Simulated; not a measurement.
# Relaxation around Rb on the K site in KS

Rb on the K site in KS, a crystal with space group P6̄2m: charge state +1, in a supercell of 24 atoms whose total spin moment was set to 1 μB. The atoms were relaxed with PBEsol.

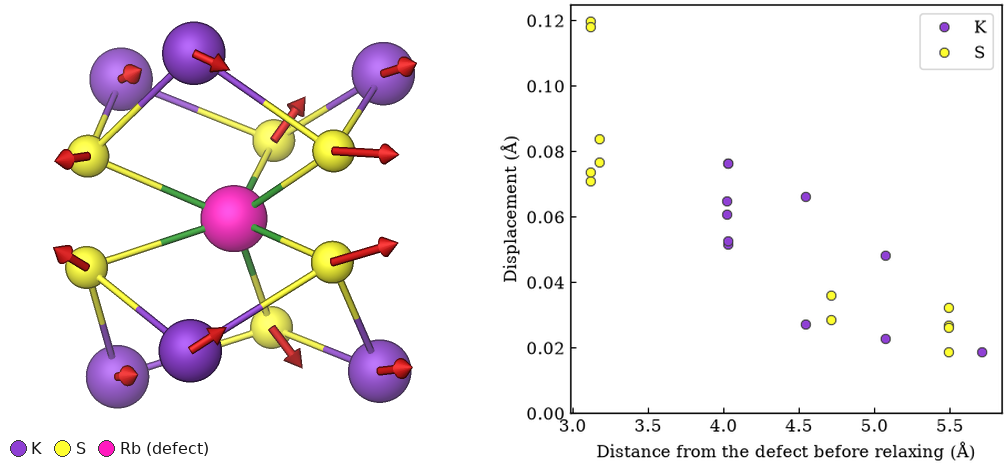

Left: the surroundings of the defect before relaxing, with arrows 13 times as long as the displacements. Right: how far each other atom moves.

The nearest neighbours of the Rb atom are six S. Their distance from it grows from 3.14 to 3.21 Å on average. The largest displacement of another atom is 0.12 Å; beyond 4.2 Å, half the shortest distance between a defect and its periodic image, no atom moves by more than 0.07 Å.

Measured cost: 33 s on 4 threads of Arm Neoverse V1, shared host (relaxation of atoms, PBEsol, spin-polarised, K11RbS12, 24 atoms, charge +1, k-mesh 1×1×1, cutoff 420 eV).
